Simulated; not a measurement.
# The interstitial F_i (void) in In2O3 (R-3c) at charge 0, part 2 of 2

Wanted: the geometry of F_i (void) at charge 0 in In2O3 (R-3c), and the states that it brings. We take a cell of 80 host atoms with 1 F put in.

Plane-wave PAW DFT, r2SCAN; relaxation and single points of a defect supercell.

So far: The starting structure; Relaxing the atoms, r2SCAN.

### 2. Relaxing the atoms, r2SCAN (continued)

Level of this step: plane-wave PAW DFT, r2SCAN; relaxation of all atoms of a defect supercell; PAW set soft_1.

Step by step:

```csv
step,energy less that of the first step (eV),largest force component (eV/Å)
1,0.0000,2.8183
2,-1.8314,0.6719
3,-2.1168,0.9416
4,-2.2153,0.2789
5,-2.2578,0.2789
6,-2.2855,0.1208
7,-2.3120,0.1990
8,-2.3422,0.3149
9,-2.3691,0.2371
10,-2.3372,0.5166
11,-2.4001,0.0855
12,-2.4032,0.0757
13,-2.4035,0.0761
14,-2.4050,0.0203
15,-2.4051,0.0068
```

Relaxation step 10 was tried and not accepted.

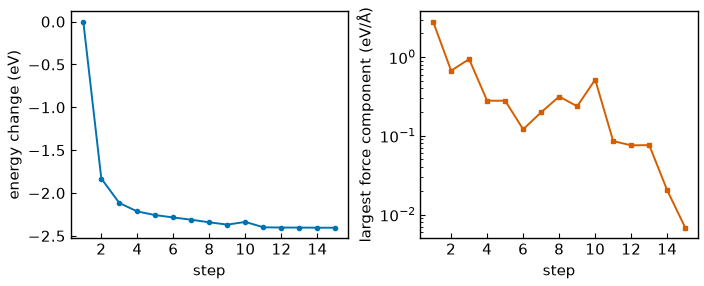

Energy and largest force along the relaxation.

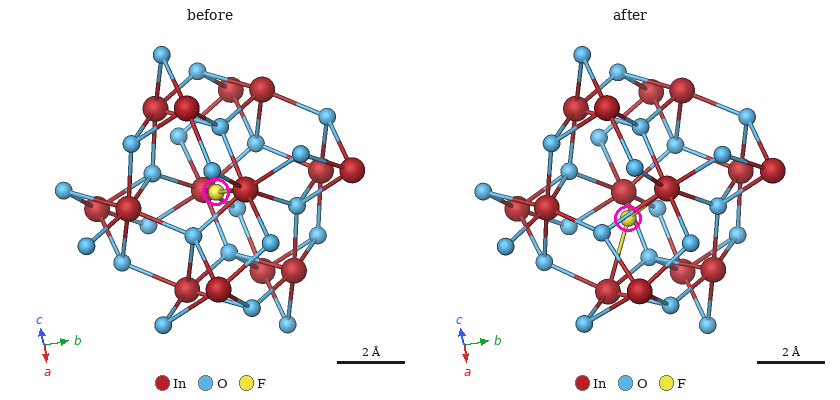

Before and after: the atoms that start within 5 Å of the centre. F81, which moves most, is ringed if it is among them.

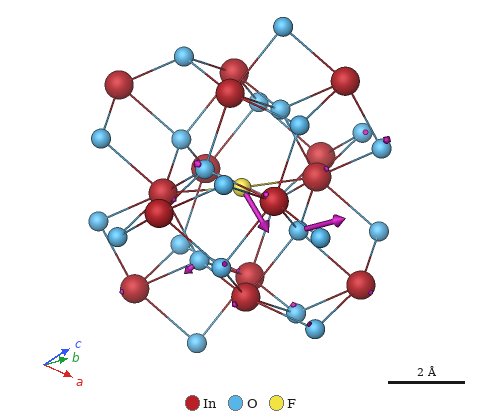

Displacements in the relaxation from the typed sites near the centre, exaggerated, the mean shift taken out; the longest in the cell stands for 0.90 Å.

The atoms that moved most (Å, from the sites as typed, ahead of the random displacement, the mean shift of all atoms taken out):

```csv
atom,dx,dy,dz,length
F81,0.764,0.362,0.296,0.896
O8,0.369,-0.454,0.670,0.890
O6,0.043,0.137,-0.182,0.231
O7,0.003,-0.117,-0.110,0.160
O16,-0.114,-0.051,0.096,0.158
In44,-0.005,0.064,-0.080,0.103
In1,-0.048,-0.021,0.077,0.093
O60,-0.028,-0.085,-0.021,0.092
```

The largest force component ends at 0.0068 eV/Å, within the tolerance of 0.02 eV/Å. The energy fell by 2.41 eV, counted from the randomly displaced start.

Neighbours of F81 at the end:

```csv
atom,distance (Å)
O8,2.114
In1,2.161
In44,2.349
O6,2.372
In3,2.531
O7,2.540
In22,2.581
O9,2.729
```

### 3. Single point

The relaxed structure is kept and the sampling changed to a 2×2×2 shifted mesh. This run also reports how far each state near the gap is spread, and the spin density at the nuclei.

The sampling is now a 2×2×2 shifted mesh.

q0_M1.point/input.yaml reads:

```yaml
crystal:
  checkpoint: "../q0_M1.relax.run"
  host: checkpoint
basis:
  ecutwfc: 500
  xc_grid: 2
hamiltonian:
  xc: r2scan
  pseudopotentials: { kind: paw, paw: { folder: soft_1 } }
kpoints:
  mp_grid: { grid: [2, 2, 2], shift: [0.5, 0.5, 0.5] }
magnetization:
  spin_polarized: true
  initial_magnetization: 1
  spin_locking: { lock_magnetization: hard }
scf:
  occupations: { method: fermi_dirac, width: 0.01 }
  max_iter: 80
output:
  forces: true
  eigenvalues: true
  charged_corrections:
    epsilon: [5.22, 5.22, 4.98]
    static_epsilon: [12.14, 12.14, 15.15]
    defect_position: [0.266581, 0.22134, 0.262079]
  eigenstates: { localisation: true }
  populations: true
  efg: {}
  band_densities: [{ bands: [v1, v1] }, { bands: [c1, c1] }]
  write_density: true
  write_potential: true
  volumetric_format: npy
checkpoint:
  read: "../q0_M1.relax.run"
  write: "../q0_M1.point.run"
  compress: false
  write_wavefunctions: false
  write_every: 100000
```

Launch:

```sh
dft run input.yaml --threads 4 --pin off --max-ram 15073MiB --backend cpu --events-out ev --progress --plain --runs-dir out
```

Numbers of over 12 decimals in the logs are rounded to 6 here.

Output:

```text
[...]
crystal.checkpoint: the structure is that of <dir>, a `relax` run, at its step 15: its result, under r2scan at a charge of 0 e; 81 atoms read, 0 with a starting moment; crystal.structure_sha256 for this input is
In: output.efg is read without spin–orbit coupling, which moves field gradients at and beside such atoms by some per cent and up to a factor of two; PAW files take it under magnetization.noncollinear and magnetization.spin_orbit
[...]
Crystal: 81 atoms, lattice volume = 1020.616 Å³
Basis set: ecut = 500 eV, 25859 PW (Γ), exchange–correlation on 180×180×180 points (8 copies of the dense FFT grid, shifted against one another)
Bands: 437, of which v1, the nominal top of the filled ones, is band 356 counted from 1 (355 counted from 0)
Symmetry: 1 space group operations
[...]
k-points: 4 of 8 (time reversal used)
[...]
Stability of the state it starts from, as read at its close in the collinear treatment: not read, because the mixer in use, unlike msr1, does not test its closes by its own steps (another_mixer); its run was given moments
Starting moments: Σ|m| = 1 μB on 81 of 81 sites; this step starts from the density that it was given
[...]
SCF iter   8: F=-207700.168390 eV  HF=-207700.168390 eV  |F-HF|=2.33e-9  |Δ(HF+E_count)|=   7.05e-8  Δρ=1.14e-6 (↑1.00e-6 ↓1.14e-6)  dr2=3.32e-8  dr2_τ=6.35e-10  dr2_m=1.22e-9  M=1.000 μB ∫|m|=1.176 μB  ethr=1.41e-11  ⟨swp⟩=8.1  Hψ=20292  notcnv=0
SCF 1 converged in 8 iterations: F = -207700.168390 eV  dr2 = 3.32e-8
[...]
this state was not tested for a lower state beside it, because the mixer in use, unlike msr1, does not test its closes by its own steps (another_mixer; see scf.mixing.algorithm and scf.lower_state_search)
SCF converged after 8 iterations
Magnetization: 1.0000 μB (356.0000 up, 355.0000 down)
Absolute magnetization: 1.1802 μB (∫|ρ↑−ρ↓|, with the PAW one-centre terms)
[...]
Per-site moments (μB) at R_I (Å): [(-0.000547464, 0.881942), (-2.440429326706212e-6, 0.875381), (7.892194145921094e-5, 0.878708), [... 78 left out ...]
Free energy (F): -207700.168390 eV
[...]
Internal energy: -207700.168390 eV  (E = F + TS)
E sigma→0 (E₀):  -207700.168390 eV
Fermi energy:    9.451863 (↑ 9.712647, ↓ 9.451294) eV
[...]
--- Forces (eV/Å), atoms counted from 1 ---
  atom   1  In     0.01171178    -0.00209654    -0.00130541
  atom   2  In     0.00027622     0.00372702     0.00492537
  atom   3  In     0.00037282    -0.00035694    -0.00162840
  [... 1 atom left out ...]
  atom   5  O     -0.01267186    -0.01869060    -0.00195591
  atom   6  O     -0.01211634     0.02062427     0.01289299
  atom   7  O      0.01930639    -0.00171584     0.00857927
  atom   8  O     -0.01560567    -0.00144472    -0.01908402
  atom   9  O     -0.02076477    -0.00501620    -0.00033881
  atom  10  O      0.00861420    -0.01818013    -0.00259662
  [... 11 atoms left out ...]
  atom  22  In    -0.00012764     0.00418801     0.00197992
  [... 58 atoms left out ...]
  atom  81  F      0.01420694     0.00664120    -0.00039936
  max |Σ_I F_I| component: 1.33e-3 eV/Å
--- PAW observables at the nuclei: V_zz in 10²¹ V/m², potentials from the cell's mean, atoms counted from 1 ---
  atom   1  In V_zz =    +5.818340   η = 0.4107   by run symmetry: allowed
            electrostatic potential = -7942.309479 V   contact ρ = 1198047.496337 e/Å³   contact ρ_s (e/Å³): all electrons -0.497602, valence -0.475084
  [... 2 lines on atoms farther from the defect left out ...]
  atom   3  In V_zz =    +7.540919   η = 0.1930   by run symmetry: allowed
[...]
atom   5  O  V_zz =    -4.361538   η = 0.5913   by run symmetry: allowed
[...]
atom   6  O  V_zz =    -4.235153   η = 0.6256   by run symmetry: allowed
[...]
atom   7  O  V_zz =    -5.505597   η = 0.4700   by run symmetry: allowed
[...]
atom   8  O  V_zz =   +17.397096   η = 0.4800   by run symmetry: allowed
[...]
atom   9  O  V_zz =    -4.591265   η = 0.7876   by run symmetry: allowed
[...]
atom  10  O  V_zz =    -4.717340   η = 0.4982   by run symmetry: allowed
[...]
atom  22  In V_zz =    +6.512303   η = 0.2605   by run symmetry: allowed
[...]
atom  81  F  V_zz =    -5.839799   η = 0.3826   by run symmetry: allowed
[...]
--- Band table (eV; the first three rows and the last of 8) ---
[...]
[... further k-points left out ...]
--- Löwdin populations: 81 sites ---
  site symbol       q [e]    m [muB]
     0     In     11.7077    -0.0097
     1     In     11.7392    -0.0001
     2     In     11.7254    -0.0019
  [... 1 atom left out ...]
     4      O      6.7817     0.0009
     5      O      6.7729     0.0172
     6      O      6.7793     0.0036
     7      O      6.4962     0.7772
     8      O      6.7870     0.0016
     9      O      6.7861     0.0008
  [... 11 atoms left out ...]
    21     In     11.7285    -0.0135
  [... 58 atoms left out ...]
    80      F      7.4475     0.1217
  spilling = 0.003666 (of n_electrons = 711.000000)
--- Band densities, each state counted as filled ---
  window                                       electrons  max residual (eV)  cut levels
  bands: [v1, v1]                    1.000000 + 1.000000             5.4e-5           0
  bands: [c1, c1]                    1.000000 + 1.000000             1.1e-4           0
```

It took 10 min on 4 threads of Arm Neoverse V2, shared host; peak memory 11 GiB.

Under r2SCAN at a 2×2×2 shifted mesh the largest force component on this structure is 0.02 eV/Å.

From eigenstates.tsv, first k-point; energies on the run's zero. The participation number counts the atoms that a state is spread over, of 81; bands count from 0.

```csv
spin,band,energy (eV),occupation,participation,largest share on,share
down,349,8.500,1.00,43.1,O40,0.04
down,350,8.513,1.00,37.4,O48,0.06
down,351,8.527,1.00,41.3,O26,0.05
down,352,8.547,1.00,36.6,O7,0.07
down,353,8.583,1.00,29.3,O6,0.10
down,354,8.604,1.00,15.7,O16,0.19
down,355,10.288,0.00,2.6,O8,0.60
down,356,10.856,0.00,77.6,O8,0.03
down,357,12.680,0.00,79.8,In44,0.02
down,358,13.889,0.00,58.7,In44,0.06
down,359,13.939,0.00,66.8,In63,0.03
up,350,8.501,1.00,42.5,O57,0.04
up,351,8.512,1.00,41.8,O6,0.04
up,352,8.518,1.00,41.7,O38,0.05
up,353,8.533,1.00,41.0,O9,0.06
up,354,8.545,1.00,31.3,O16,0.07
up,355,8.592,1.00,19.3,O6,0.17
up,356,10.827,0.00,80.1,In44,0.02
up,357,12.655,0.00,79.7,In44,0.02
up,358,13.874,0.00,55.6,In44,0.06
up,359,13.928,0.00,66.0,In63,0.03
up,360,13.959,0.00,66.1,In2,0.03
```

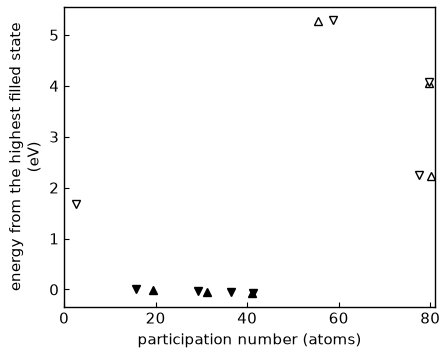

States next to the filling edge at the first k-point: energy against spread. Filled marks are occupied, open marks empty; triangles up and down are the spins.

Under r2SCAN at the first k-point of a 2×2×2 shifted mesh, the highest filled state is spin down, spread over 16 of 81 atoms, and the lowest empty one, 1.68 eV above it, is spin down, spread over 3 of 81 atoms.

Löwdin populations of the atoms near the centre, and their excess over far atoms of the same element, which can also hold differences between inequivalent host sites (the log counts sites from 0):

```csv
atom,distance from the centre (Å),electrons,excess
F81,0.89,7.447,-
In3,2.05,11.725,-0.015
In1,2.18,11.708,-0.033
O7,2.25,6.779,-0.004
O10,2.34,6.786,0.003
O5,2.48,6.782,-0.001
O6,2.53,6.773,-0.010
O9,2.55,6.787,0.004
```

The largest moments in the atoms' spheres: O8 0.69, F81 0.13, O47 0.12, O6 0.02, O48 0.01, O25 0.01 μB.

Isotropic hyperfine couplings from the contact spin densities (Fermi contact term with core polarisation, no dipolar part), the largest:

```csv
atom,isotope,distance from the centre (Å),contact spin density (e/Å³),A (MHz)
F81,19F,0.89,0.428,266.5
In43,115In,4.17,-0.676,-98.7
In22,115In,2.95,-0.578,-84.4
In1,115In,2.18,-0.498,-72.7
O8,17O,2.79,0.799,-71.7
In54,115In,5.30,-0.310,-45.2
O47,17O,5.18,0.290,-26.0
In3,115In,2.05,-0.171,-25.0
In62,115In,5.45,-0.124,-18.1
In61,115In,5.62,-0.0548,-8.0
```

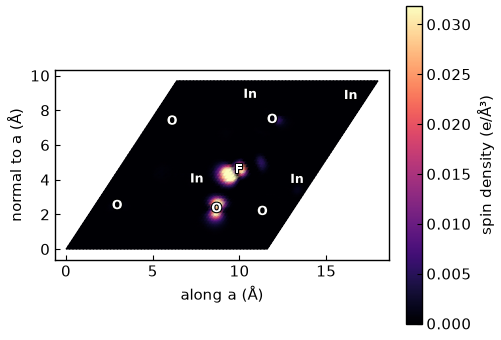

Spin density in the ac plane at fractional y = 0.221, through the centre, with atoms of In and O and F within 0.45 Å of it.

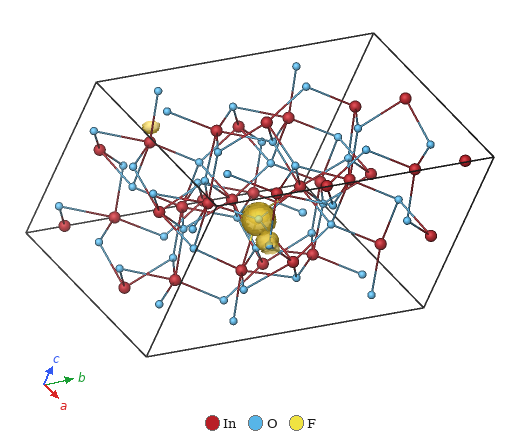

Surface of spin density = 0.075 e/Å³, which holds about 70 % of the integral of its size. Bonds to atoms that aren't drawn are left out.

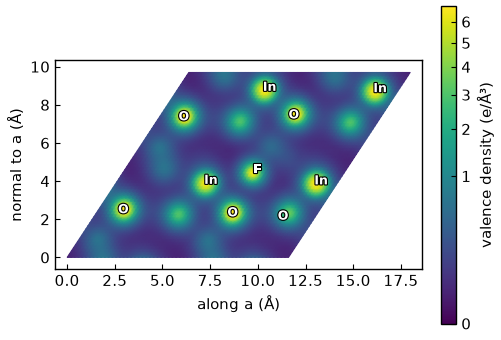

Valence density in the ac plane at fractional y = 0.221, through the centre, with atoms of In and O and F within 0.45 Å of it. It is the smooth field of the valence electrons, not physical close to the nuclei. The colour scale is stretched toward low values.

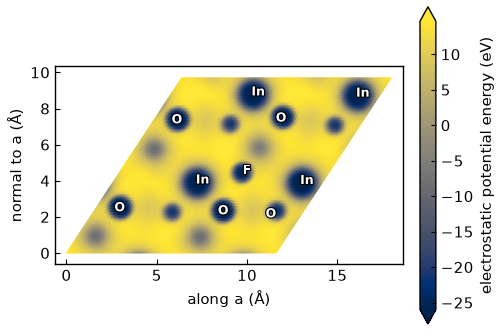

Electrostatic potential energy in the ac plane at fractional y = 0.221, through the centre, with atoms of In and O and F within 0.45 Å of it. With pseudopotentials it is smooth inside the atoms' cores, unlike the true potential.

From the caveats of place-levels on the r2SCAN run of this state at a 2×2×2 shifted mesh, each cut to its opening words:

- charge 0 (1 μB): the far atoms show a dipole or second moment of the defect's charge, for which the correction takes or leaves out 0.112 eV: further moments aren't read, and [...]
- charge 0 (1 μB): its displacements don't fall off away from the defect: farther atoms stand 0.023 Å off the host's places
- charge 0 (1 μB): flagged: stability check not made

### 4. Summary of results

| Quantity | Value |
| --- | --- |
| charge | 0 |
| total moment | 1.00 μB, locked in the input |
| energy gained in the first finished relaxation of this state as set up | 2.41 eV, from the start as set up |
| largest displacement from the places given at the start | 0.90 Å |
| neighbours of F81 | O 2.11, In 2.16, In 2.35, O 2.37, In 2.53, O 2.54, In 2.58 Å |
| highest filled state at the first k-point | spin down, spread over 16 of 81 atoms |
| lowest empty state at the first k-point | 1.68 eV above it, spin down, spread over 3 of 81 atoms |
| largest moment in an atom's sphere | 0.69 μB on O8 |
| largest contact hyperfine coupling | 267 MHz (19F, F81) |

**Reading.** At charge 0 the cell relaxes by 2.41 eV from its start (a figure that depends in part on that start) in its first finished relaxation; after the last one (r2SCAN) atoms stand up to 0.90 Å from the places given at the start; at the first k-point the highest filled state is spread over 16 of 81 atoms and the lowest empty one lies 1.68 eV above it. place-levels (r2SCAN) holds charge 0 at 1 μB, and puts (0/−1) at 0.74 eV above the valence top, with a gap of 1.80 eV. The energy fell by 2.405 eV from the randomly displaced start; against the sites as typed, F81 ends farthest off, by 0.90 Å, once the mean shift is taken out. F81 ends 0.89 Å from where it was put, so the defect's name tells the start alone. What this leaves open: r2SCAN makes the gap too small and tends to spread out bound carriers; spin–orbit coupling, which can matter with heavy atoms, is left out.

[Logs are printed without paths, hosts, clocks, repeated set-up lines and the standing remarks that a program may print on its own settings, such as how far it seeks lower states.]

[Hosts, paths, dates, database ids (printed as entryN), source tags and the programs' standing remarks are cut or masked in the printed files.]

[A defect's name tells the site on which it was built; relaxed atoms can leave that site.]

[For some hosts the program warned that the k-mesh of the response run may be too coarse for force constants and the static dielectric constant; such warnings are not shown here.]
